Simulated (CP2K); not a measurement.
# AsF3 (arsenic trifluoride): PM6

What is the vertical singlet–triplet gap of AsF3 (arsenic trifluoride) at PM6? 

Program for the calculation: CP2K 2026.2.

6 further runs of the same task are left out: 4 that didn't finish, 2 set aside as unsound or not needed.

**What was measured.**

NIST CCCBDB quotes, for the gas: dipole moment 2.59 D.

The results are compared with them further down.

### Step 1. Starting point

AsF3: 4 atoms, total charge 0, spin state singlet. SMILES: `F[As](F)F`. The shape is that of a PBE0-D4/def2-TZVP optimisation.

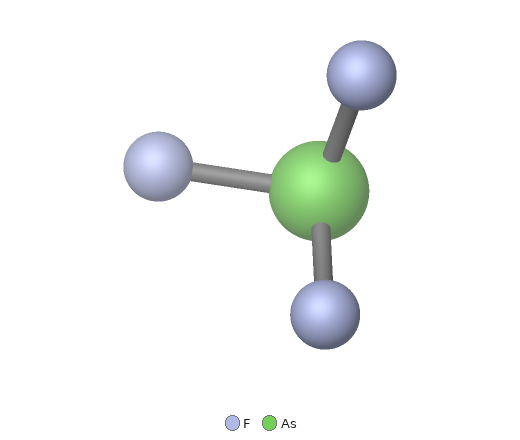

Viewed from a chosen angle; fluorine light blue, arsenic green.

### Step 2. A single-point energy at PM6

Input file calc.inp:

```
&GLOBAL
  PROJECT_NAME calc
  RUN_TYPE ENERGY
  PRINT_LEVEL MEDIUM
&END GLOBAL

&FORCE_EVAL
  METHOD Quickstep
  &DFT
    &QS
      METHOD PM6
      EPS_DEFAULT 1.0E-10
      &SE
        &COULOMB
          CUTOFF [angstrom] 50
          RC_RANGE [angstrom] 0
        &END COULOMB
        &EXCHANGE
          CUTOFF [angstrom] 50
          RC_RANGE [angstrom] 0
        &END EXCHANGE
      &END SE
    &END QS
    &POISSON
      PERIODIC NONE
      POISSON_SOLVER ANALYTIC
    &END POISSON
    &SCF
      SCF_GUESS ATOMIC
      EPS_SCF 1.0E-06
      MAX_SCF 100
      ADDED_MOS 2
      &DIAGONALIZATION
        ALGORITHM STANDARD
      &END DIAGONALIZATION
      &MIXING
        METHOD DIRECT_P_MIXING
        ALPHA 0.4
      &END MIXING
    &END SCF
    &PRINT
      &MOMENTS
        PERIODIC F
        REFERENCE COM
        MAX_MOMENT 1
      &END MOMENTS
      &MO ON
        ENERGIES T
        OCCUPATION_NUMBERS T
        NDIGITS 6
        &EACH
          QS_SCF 0
        &END EACH
        ADD_LAST NUMERIC
      &END MO
      &HIRSHFELD OFF
      &END HIRSHFELD
    &END PRINT
  &END DFT
  &SUBSYS
    &CELL
      ABC 11.7 11.8 12.5
      PERIODIC NONE
    &END CELL
    &COORD
      F      5.033120     6.264765     7.493465
      As     5.017040     5.411935     6.005185
      F      6.682960     5.003245     6.018075
      F      5.182830     6.796755     5.006535
    &END COORD
  &END SUBSYS
&END FORCE_EVAL
```

Launch:

```console
$ OMP_NUM_THREADS=1 cp2k.psmp calc.inp > calc.out
```

The program printed:

```text
CP2K| version string:                                       CP2K version 2026.2
[...]
 GLOBAL| Method name                                                        CP2K
[...]
 GLOBAL| Run type                                                         ENERGY
[...]
                             - Atoms:                                          4
[...]
                             - Spherical basis functions:                     21
[...]
 Number of electrons:                                                         26
[...]
     1 P_Mix/Diag. 0.40E+00    0.0     1.07027089       -53.8296901132 -5.38E+01
[...]
    17 DIIS/Diag.  0.11E-06    0.0     0.00000026       -56.6069587926 -4.60E-12
  *** SCF run converged in    17 steps ***
  Core-core repulsion energy [eV]:                           1405.68691544594526
  Core Hamiltonian energy [eV]:                             -2613.64483608860837
  Two-electron integral energy [eV]:                         -664.79152802969224
  Electronic energy [eV]:                                   -2946.04060010345438
  Total energy [eV]:                                        -1540.35368465750935
  Atomic reference energy [eV]:                              1532.99402208064839
  Heat of formation [kcal/mol]:                              -169.71786432705085
[...]
 SE_DIPOLE| Moment [Debye]          2.45301967       2.42807913       0.66716509
 SE_DIPOLE| Derivative [a.u.]       0.00000000       0.00000000       0.00000000
 ENERGY| Total FORCE_EVAL ( QS ) energy [hartree]            -56.606958792592877
[...]
```

Run time: 0.28 s. Hardware: 1 thread of Arm Neoverse V1, shared host.

### Step 3. The triplet, same level

Input file gas.inp:

```
&GLOBAL
  PROJECT gas
  RUN_TYPE ENERGY
  PRINT_LEVEL MEDIUM
&END GLOBAL

&FORCE_EVAL
  METHOD QUICKSTEP
  &DFT
    CHARGE 0
    MULTIPLICITY 3
    UKS T
    ! Quickstep
    &QS
      METHOD PM6
      EPS_DEFAULT 1.0E-10
      &SE
        &COULOMB
          CUTOFF [angstrom] 50
          RC_RANGE [angstrom] 0
        &END COULOMB
        &EXCHANGE
          CUTOFF [angstrom] 50
          RC_RANGE [angstrom] 0
        &END EXCHANGE
      &END SE
    &END QS
    &POISSON
      PERIODIC NONE
      POISSON_SOLVER ANALYTIC
    &END POISSON
    ! SCF settings
    &SCF
      SCF_GUESS ATOMIC
      EPS_SCF 1.0E-06
      MAX_SCF 100
      ADDED_MOS 2
      &DIAGONALIZATION
        ALGORITHM STANDARD
      &END DIAGONALIZATION
      &MIXING
        METHOD DIRECT_P_MIXING
        ALPHA 0.4
      &END MIXING
    &END SCF
    &PRINT
      &MOMENTS
        PERIODIC F
        REFERENCE COM
        MAX_MOMENT 1
      &END MOMENTS
      &MO ON
        ENERGIES T
        OCCUPATION_NUMBERS T
        NDIGITS 6
        &EACH
          QS_SCF 0
        &END EACH
        ADD_LAST NUMERIC
      &END MO
      &HIRSHFELD OFF
      &END HIRSHFELD
    &END PRINT
  &END DFT
  &SUBSYS
    ! box in angstrom
    &CELL
      ABC [angstrom] 11.7 11.8 12.5
      PERIODIC NONE
    &END CELL
    &COORD
      F      5.033120     6.264765     7.493465
      As     5.017040     5.411935     6.005185
      F      6.682960     5.003245     6.018075
      F      5.182830     6.796755     5.006535
    &END COORD
  &END SUBSYS
&END FORCE_EVAL
```

Launch:

```console
$ OMP_NUM_THREADS=1 cp2k.psmp -i gas.inp -o gas.out
```

The program printed:

```text
CP2K| version string:                                       CP2K version 2026.2
[...]
 GLOBAL| Method name                                                        CP2K
[...]
 GLOBAL| Run type                                                         ENERGY
[...]
                             - Atoms:                                          4
[...]
                             - Spherical basis functions:                     21
[...]
 Number of electrons:                                                         14
[...]
     1 P_Mix/Diag. 0.40E+00    0.0     0.54703287       -53.8296901132 -5.38E+01
[...]
    19 DIIS/Diag.  0.12E-05    0.0     0.00000024       -56.4559368058 -1.70E-11
  *** SCF run converged in    19 steps ***
  Core-core repulsion energy [eV]:                           1405.68691544594526
  Core Hamiltonian energy [eV]:                             -2614.58326243303418
  Two-electron integral energy [eV]:                         -654.69564083256398
  Electronic energy [eV]:                                   -2941.93108284931668
  Total energy [eV]:                                        -1536.24416740337119
  Atomic reference energy [eV]:                              1532.99402208064839
  Heat of formation [kcal/mol]:                               -74.95013761355830
[...]
 SE_DIPOLE| Moment [Debye]          3.98998652       3.94968693       1.08499423
 SE_DIPOLE| Derivative [a.u.]       0.00000000       0.00000000       0.00000000
 ENERGY| Total FORCE_EVAL ( QS ) energy [hartree]            -56.455936805772907
[...]
```

Run time: 0.3 s. Hardware: 1 thread of Arm Neoverse V1, shared host.

### Step 4. Outcome

At PM6:

| quantity | value |
| --- | --- |
| singlet: total energy | -56.60696 Eh |
| singlet: dipole moment | 3.52 D |
| singlet: HOMO energy | -10.93 eV |
| singlet: LUMO energy | -0.07 eV |
| singlet: HOMO–LUMO gap | 10.86 eV |
| singlet: heat of formation | -169.7 kcal/mol |
| triplet: total energy | -56.45594 Eh |
| triplet: dipole moment | 5.72 D |
| triplet: HOMO energy (highest over α and β) | -6.82 eV |
| triplet: LUMO energy (lowest over α and β) | -4.06 eV |
| triplet: heat of formation | -75.0 kcal/mol |
| vertical energy of the triplet above the singlet | 4.110 eV |

**Reading.** At this shape the triplet lies 4.11 eV (95 kcal/mol) above the singlet. The measured dipole moment is 2.59 D (NIST CCCBDB); the computed value is 0.93 D (36 %) too high.
